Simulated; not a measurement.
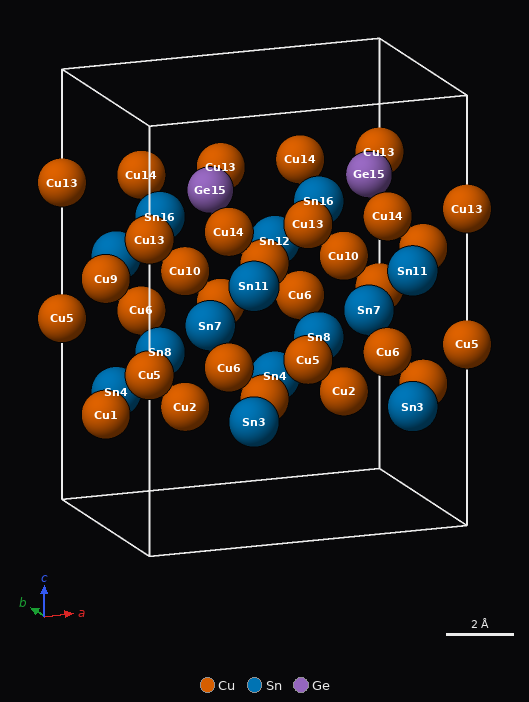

The structure as given in the input (spheres-only view of the 2 × 1 repeat of the cell, with the vacuum cut short, seen slightly off an axis; atoms are numbered from 1 in the order of the input). An atom can appear more than once, as a periodic image.

## Geometry relaxation, with input and output: Cu$_{8}$Sn$_{7}$Ge (part 1 of 3)

- system: Cu$_{8}$Sn$_{7}$Ge (slab, 16 atoms in the cell)
- method: DFT PBE, scalar-relativistic, plane waves, PAW, no spin polarisation

The structure derives from an entry of the Crystallography Open Database. The input holds or restrains some coordinates. Forces given for the steps count only the free coordinates. It belongs to a series of runs on one base structure; here: Ge in place of Sn, atoms relaxed. Figures and captions count atoms from 1; the log counts them from 0 in places.

Input file:
```yaml
crystal:
  lattice:
    - [5.086, 0.0, 0.0]
    - [0.0, 7.25729555, 0.0]
    - [0.0, 0.0, 26.2850023108]
  atoms:
    - { symbol: Cu, position: [0.0, 0.5, 0.3804450873] }
    - { symbol: Cu, position: [0.5, 0.5, 0.3804450873] }
    - { symbol: Sn, position: [0.75, 0.16666667, 0.3804450873] }
    - { symbol: Sn, position: [0.25, 0.83333333, 0.3804450873] }
    - { symbol: Cu, position: [0.0, 0.0, 0.4601483655] }
    - { symbol: Cu, position: [0.5, 0.0, 0.4601483655] }
    - { symbol: Sn, position: [0.75, 0.66666667, 0.4601483655] }
    - { symbol: Sn, position: [0.25, 0.33333333, 0.4601483655] }
    - { symbol: Cu, position: [0.0, 0.5, 0.5398516345] }
    - { symbol: Cu, position: [0.5, 0.5, 0.5398516345] }
    - { symbol: Sn, position: [0.75, 0.16666667, 0.5398516345] }
    - { symbol: Sn, position: [0.25, 0.83333333, 0.5398516345] }
    - { symbol: Cu, position: [0.0, 0.0, 0.6195549127] }
    - { symbol: Cu, position: [0.5, 0.0, 0.6195549127] }
    - { symbol: Ge, position: [0.75, 0.66666667, 0.6195549127] }
    - { symbol: Sn, position: [0.25, 0.33333333, 0.6195549127] }
basis:
  ecutwfc: 420.0
  fft_grid_basis: typed
kpoints:
  mp_grid: { grid: [5, 4, 1] }
hamiltonian:
  xc: pbe
  pseudopotentials: { kind: paw }
scf:
  occupations: { method: gaussian, width: 0.1 }
output:
  forces: true
  eigenvalues: true
efield:
  axis: 3
  dipole_correction: true
  ramp_width: 0.04
relax:
  adjacent_minimum: "off"
  f_tol: 0.04
  max_steps: 40
  constraints: [{ sites: [0, 1, 2, 3, 4, 5, 6, 7] }]
```

Run on 4 threads of Arm Neoverse N1, 24 GiB of memory available, shared host.

Launch command:
```bash
dft run input.yaml --threads 4 --pin off --max-ram 8847MiB --backend cpu --events-out ev --progress --plain --runs-dir out
```

What the program printed:
```
Engine: dft, aarch64-unknown-linux-gnu
Pseudopotentials: kind: paw
Pseudopotential: Cu, paw, valence charge 19, recommended cutoff 420 eV (normal), Cu.paw
Pseudopotential: Sn, paw, valence charge 14, recommended cutoff 420 eV (normal), Sn.paw
Pseudopotential: Ge, paw, valence charge 14, recommended cutoff 420 eV (normal), Ge.paw
Functional definition: PBE
  parameter kappa = 0.804
  parameter beta = 0.06672455060314922
  exchange = pbe_x(kappa = kappa, mu = beta*pi^2/3)
  correlation = pbe_c(beta = beta)
Crystal: 16 atoms, lattice volume = 970.195 Å³
Basis set: ecut = 420 eV, 19003 PW (Γ), exchange–correlation on 72×100×360 points (8 copies of the dense FFT grid, shifted against one another)
Bands: 159, of which v1, the nominal top of the filled ones, is band 132 counted from 1 (131 counted from 0)
Symmetry: 2 space group operations
Space group: Pm (ITA 6), of the structure as read, at distance tolerance 9.9e-5 Å
k-points: 9 of 20 (time reversal used)
Non-local potential: Cu, projectors of the file, l = 0: 3, l = 1: 2, l = 2: 3, l = 3: 1
Non-local potential: Sn, projectors of the file, l = 0: 2, l = 1: 2, l = 2: 2, l = 3: 2
Non-local potential: Ge, projectors of the file, l = 0: 2, l = 1: 2, l = 2: 3, l = 3: 1
PAW form: soft (Blöchl's): semilocal exchange-correlation on the pseudo side does not see the compensation charge
PAW one-centre angular grid: Cu, 590 points (default); XC on 64 Gauss nodes
PAW one-centre angular grid: Sn, 590 points (default); XC on 64 Gauss nodes
PAW one-centre angular grid: Ge, 590 points (default); XC on 64 Gauss nodes
Initial density: superposition of atomic densities (neutral atoms: chi_scale 0, normalization atom), corrected by the library's trained network
Initial wavefunctions: pseudopotential atomic-orbital guess
Functional: x = pbe(κ = 0.804, μ = 0.2195149727645171), c = pbe(β = 0.06672455060314922)
SCF iter   1: F=—  HF=-99461.922962 eV  |F-HF|=—  |Δ(HF+E_count)|=         —  Δρ=1.49e-3  dr2=4.19e-2  ethr=1.77e-3  p=-0.008 e·Å  D=-1.58e-3 V/Å  ΔV_dip=0.04 eV  dr2_dipole=1.59e-3  V_vac-E_F(+/−)=4.44/4.40 eV  ⟨swp⟩=8.2  Hψ=6254  notcnv=0  defer=65
efield: sawtooth ramp at fractional position 0.9800 (placed from the atoms, in the widest stretch of the axis that holds none; the zero of the levels goes with the place), width 0.0400; the density the first Hamiltonian is built on has a dipole p = -0.008 e·Å; the dipole correction subtracts the counter field D = -1.58e-3 V/Å, which shifts the + side's vacuum level by +0.04 eV against the − side's; the planar-averaged density in the ramp window peaks in size at 1.3e-5 e/Å³
preconditioner: auto → LDOS  [insulator: Δε(μ)=0.143 eV  Ē_g=14.258 eV  σ=0.100 eV  W_gap=0.66  n_scr=176 (ndim 8)  ℏωp=16.9 eV  f_vac=0.629  D(μ)=3.27/eV (n_scr^D=6)  ε∞_Penn≈2.4  β→1.0]
SCF iter   2: F=—  HF=-99461.925170 eV  |F-HF|=—  |Δ(HF+E_count)|=   2.21e-3  Δρ=2.14e-3  dr2=5.33e-2  ethr=1.59e-5  p=-0.008 e·Å  D=-1.56e-3 V/Å  ΔV_dip=0.04 eV  dr2_dipole=3.61e-3  V_vac-E_F(+/−)=4.53/4.48 eV  ⟨swp⟩=2.4  Hψ=2552  notcnv=0  defer=114
SCF iter   3: F=—  HF=-99461.926517 eV  |F-HF|=—  |Δ(HF+E_count)|=   1.35e-3  Δρ=2.73e-3  dr2=4.87e-2  ethr=1.59e-5  p=-0.007 e·Å  D=-1.23e-3 V/Å  ΔV_dip=0.03 eV  dr2_dipole=4.15e-4  V_vac-E_F(+/−)=4.49/4.46 eV  ⟨swp⟩=2.0  Hψ=2471  notcnv=0  defer=114
SCF iter   4: F=—  HF=-99461.919793 eV  |F-HF|=—  |Δ(HF+E_count)|=   6.72e-3  Δρ=1.19e-3  dr2=9.76e-3  ethr=1.59e-5  p=-0.006 e·Å  D=-1.17e-3 V/Å  ΔV_dip=0.03 eV  dr2_dipole=2.76e-4  V_vac-E_F(+/−)=4.49/4.46 eV  ⟨swp⟩=2.0  Hψ=1617  notcnv=0  defer=114
SCF iter   5: F=—  HF=-99461.917956 eV  |F-HF|=—  |Δ(HF+E_count)|=   1.84e-3  Δρ=2.20e-4  dr2=3.74e-4  ethr=3.70e-6  p=-0.007 e·Å  D=-1.25e-3 V/Å  ΔV_dip=0.03 eV  dr2_dipole=3.32e-6  V_vac-E_F(+/−)=4.50/4.46 eV  ⟨swp⟩=2.0  Hψ=1753  notcnv=0  defer=110
SCF iter   6: F=-99461.917876 eV  HF=-99461.917907 eV  |F-HF|=3.06e-5  |Δ(HF+E_count)|=   4.86e-5  Δρ=6.33e-5  dr2=2.75e-5  ethr=1.52e-8  p=-0.007 e·Å  D=-1.26e-3 V/Å  ΔV_dip=0.03 eV  dr2_dipole=2.46e-7  V_vac-E_F(+/−)=4.50/4.46 eV  ⟨swp⟩=17.8  Hψ=8069  notcnv=0
SCF 1 converged in 6 iterations: F = -99461.917876 eV  dr2 = 2.75e-5
  greatest PAW one-centre occupation: 1.000 electrons in one spin orbital (limit 2), on the Cu atom at site 13 (counted from 0), in its partial waves of l = 0
relax step   1: F+E_penalty+E_count = -99461.91787632 eV  Δ(F+E_penalty+E_count) = +0.000e0 eV  max|allowed force component| = 6.089e-1 eV/Å  Δτ_max = 0.0000 Å  (6 SCF iters, dr2 threshold 4.00e-5 eV, accepted)
Initial density: handed on by an earlier stage of this run
Initial wavefunctions: those handed on with the density
iter 1 solved again at ethr=2.82e-5 eV; its pass at ethr=3.10e-3 eV (dr2=7.45e-2 eV) is discarded
SCF iter   1: F=—  HF=-99462.103940 eV  |F-HF|=—  |Δ(HF+E_count)|=         —  Δρ=3.57e-3  dr2=8.07e-2  ethr=2.82e-5  p=-0.007 e·Å  D=-1.26e-3 V/Å  ΔV_dip=0.03 eV  dr2_dipole=7.64e-4  V_vac-E_F(+/−)=4.49/4.46 eV  ⟨swp⟩=2.0  Hψ=4853  notcnv=0  defer=166
efield: sawtooth ramp at fractional position 0.9800 (handed on by an earlier solve), width 0.0400; the density the first Hamiltonian is built on has a dipole p = -0.007 e·Å; the dipole correction subtracts the counter field D = -1.26e-3 V/Å, which shifts the + side's vacuum level by +0.03 eV against the − side's; the planar-averaged density in the ramp window peaks in size at 6.4e-6 e/Å³
preconditioner: auto → LDOS  [insulator: Δε(μ)=0.096 eV  Ē_g=14.296 eV  σ=0.100 eV  W_gap=0.50  n_scr=176 (ndim 8)  ℏωp=16.9 eV  f_vac=0.631  D(μ)=4.43/eV (n_scr^D=12)  ε∞_Penn≈2.4  β→1.0]
SCF iter   2: F=—  HF=-99462.119620 eV  |F-HF|=—  |Δ(HF+E_count)|=   1.57e-2  Δρ=5.38e-3  dr2=1.78e-1  ethr=2.82e-5  p=-0.012 e·Å  D=-2.17e-3 V/Å  ΔV_dip=0.06 eV  dr2_dipole=1.78e-3  V_vac-E_F(+/−)=4.52/4.46 eV  ⟨swp⟩=2.0  Hψ=2490  notcnv=0  defer=166  recentre
SCF iter   3: F=—  HF=-99462.091157 eV  |F-HF|=—  |Δ(HF+E_count)|=   2.85e-2  Δρ=2.60e-3  dr2=4.07e-2  ethr=2.82e-5  p=-0.004 e·Å  D=-6.72e-4 V/Å  ΔV_dip=0.02 eV  dr2_dipole=1.75e-4  V_vac-E_F(+/−)=4.48/4.46 eV  ⟨swp⟩=2.0  Hψ=2727  notcnv=0  defer=165
SCF iter   4: F=—  HF=-99462.083885 eV  |F-HF|=—  |Δ(HF+E_count)|=   7.27e-3  Δρ=2.12e-4  dr2=3.13e-4  ethr=1.54e-5  p=-0.003 e·Å  D=-6.45e-4 V/Å  ΔV_dip=0.02 eV  dr2_dipole=2.58e-7  V_vac-E_F(+/−)=4.48/4.46 eV  ⟨swp⟩=2.0  Hψ=2378  notcnv=0  defer=165
SCF iter   5: F=—  HF=-99462.083823 eV  |F-HF|=—  |Δ(HF+E_count)|=   6.19e-5  Δρ=2.21e-4  dr2=3.31e-4  ethr=1.19e-7  p=-0.003 e·Å  D=-5.79e-4 V/Å  ΔV_dip=0.02 eV  dr2_dipole=8.29e-7  V_vac-E_F(+/−)=4.48/4.46 eV  ⟨swp⟩=2.3  Hψ=2455  notcnv=0  defer=165
SCF iter   6: F=—  HF=-99462.083813 eV  |F-HF|=—  |Δ(HF+E_count)|=   9.72e-6  Δρ=1.16e-4  dr2=9.53e-5  ethr=1.19e-7  p=-0.003 e·Å  D=-5.52e-4 V/Å  ΔV_dip=0.01 eV  dr2_dipole=3.96e-8  V_vac-E_F(+/−)=4.48/4.46 eV  ⟨swp⟩=2.0  Hψ=2431  notcnv=0  defer=165
SCF iter   7: F=-99462.083808 eV  HF=-99462.083813 eV  |F-HF|=4.56e-6  |Δ(HF+E_count)|=   1.69e-7  Δρ=3.30e-5  dr2=8.98e-6  ethr=8.78e-9  p=-0.003 e·Å  D=-5.39e-4 V/Å  ΔV_dip=0.01 eV  dr2_dipole=5.31e-8  V_vac-E_F(+/−)=4.48/4.46 eV  ⟨swp⟩=14.7  Hψ=6956  notcnv=0
SCF 2 converged in 7 iterations: F = -99462.083808 eV  dr2 = 8.98e-6
  greatest PAW one-centre occupation: 1.000 electrons in one spin orbital (limit 2), on the Cu atom at site 1 (counted from 0), in its partial waves of l = 0
relax step   2: F+E_penalty+E_count = -99462.08380826 eV  Δ(F+E_penalty+E_count) = -1.659e-1 eV  max|allowed force component| = 2.404e-1 eV/Å  Δτ_max = 0.1949 Å  (7 SCF iters, dr2 threshold 2.32e-5 eV, accepted)
SCF iter   1: F=—  HF=-99462.191169 eV  |F-HF|=—  |Δ(HF+E_count)|=         —  Δρ=5.12e-3  dr2=1.53e-1  ethr=3.84e-4  p=-0.003 e·Å  D=-5.39e-4 V/Å  ΔV_dip=0.01 eV  dr2_dipole=3.03e-4  V_vac-E_F(+/−)=4.47/4.46 eV  ⟨swp⟩=4.2  Hψ=3908  notcnv=0  defer=158
efield: sawtooth ramp at fractional position 0.9800 (handed on by an earlier solve), width 0.0400; the density the first Hamiltonian is built on has a dipole p = -0.003 e·Å; the dipole correction subtracts the counter field D = -5.39e-4 V/Å, which shifts the + side's vacuum level by +0.01 eV against the − side's; the planar-averaged density in the ramp window peaks in size at 6.5e-6 e/Å³
preconditioner: auto → LDOS  [metal: Δε(μ)=0.083 eV  Ē_g=14.331 eV  σ=0.100 eV  W_gap=0.38  n_scr=176 (ndim 8)  ℏωp=16.9 eV  f_vac=0.633  D(μ)=5.51/eV (n_scr^D=18)  β→1.0]
SCF iter   2: F=—  HF=-99462.217785 eV  |F-HF|=—  |Δ(HF+E_count)|=   2.66e-2  Δρ=7.83e-3  dr2=3.65e-1  ethr=5.78e-5  p=-0.009 e·Å  D=-1.65e-3 V/Å  ΔV_dip=0.04 eV  dr2_dipole=4.39e-4  V_vac-E_F(+/−)=4.51/4.47 eV  ⟨swp⟩=2.0  Hψ=2897  notcnv=0  defer=163  recentre
SCF iter   3: F=—  HF=-99462.155471 eV  |F-HF|=—  |Δ(HF+E_count)|=   6.23e-2  Δρ=3.39e-3  dr2=6.64e-2  ethr=5.78e-5  p=-0.000 e·Å  D=-4.63e-5 V/Å  ΔV_dip=0.00 eV  dr2_dipole=2.09e-4  V_vac-E_F(+/−)=4.46/4.46 eV  ⟨swp⟩=2.0  Hψ=2491  notcnv=0  defer=163
SCF iter   4: F=—  HF=-99462.141834 eV  |F-HF|=—  |Δ(HF+E_count)|=   1.36e-2  Δρ=2.70e-4  dr2=6.14e-4  ethr=2.52e-5  p=-0.001 e·Å  D=-2.38e-4 V/Å  ΔV_dip=0.01 eV  dr2_dipole=1.93e-5  V_vac-E_F(+/−)=4.47/4.46 eV  ⟨swp⟩=2.1  Hψ=2635  notcnv=0  defer=159
SCF iter   5: F=—  HF=-99462.141813 eV  |F-HF|=—  |Δ(HF+E_count)|=   2.11e-5  Δρ=1.04e-4  dr2=1.12e-4  ethr=2.32e-7  p=-0.000 e·Å  D=-3.84e-5 V/Å  ΔV_dip=0.00 eV  dr2_dipole=1.48e-8  V_vac-E_F(+/−)=4.47/4.46 eV  ⟨swp⟩=2.1  Hψ=2283  notcnv=0  defer=159
SCF iter   6: F=—  HF=-99462.141854 eV  |F-HF|=—  |Δ(HF+E_count)|=   4.11e-5  Δρ=1.23e-4  dr2=9.74e-5  ethr=4.23e-8  p=0.000 e·Å  D=3.38e-5 V/Å  ΔV_dip=-0.00 eV  dr2_dipole=7.23e-8  V_vac-E_F(+/−)=4.46/4.46 eV  ⟨swp⟩=2.0  Hψ=2410  notcnv=0  defer=159
SCF iter   7: F=—  HF=-99462.141843 eV  |F-HF|=—  |Δ(HF+E_count)|=   1.09e-5  Δρ=4.25e-5  dr2=1.39e-5  ethr=3.69e-8  p=0.000 e·Å  D=5.80e-5 V/Å  ΔV_dip=-0.00 eV  dr2_dipole=1.39e-8  V_vac-E_F(+/−)=4.46/4.46 eV  ⟨swp⟩=2.0  Hψ=2376  notcnv=0  defer=159
SCF iter   8: F=-99462.141846 eV  HF=-99462.141843 eV  |F-HF|=2.27e-6  |Δ(HF+E_count)|=   5.65e-8  Δρ=8.24e-6  dr2=8.76e-7  ethr=1.37e-9  p=0.000 e·Å  D=8.53e-5 V/Å  ΔV_dip=-0.00 eV  dr2_dipole=1.24e-7  V_vac-E_F(+/−)=4.46/4.46 eV  ⟨swp⟩=16.4  Hψ=6546  notcnv=0
SCF 3 converged in 8 iterations: F = -99462.141846 eV  dr2 = 8.76e-7
relax step   3: F+E_penalty+E_count = -99462.14184557 eV  Δ(F+E_penalty+E_count) = -5.804e-2 eV  max|allowed force component| = 1.493e-1 eV/Å  Δτ_max = 0.1611 Å  (8 SCF iters, dr2 threshold 3.61e-6 eV, accepted)
```

Run time: the PBE relaxation behind this (16 atoms in its input) needed 7.3 min of wall time on 4 threads of Arm Neoverse N1. The machine was shared, and the program was a development build.
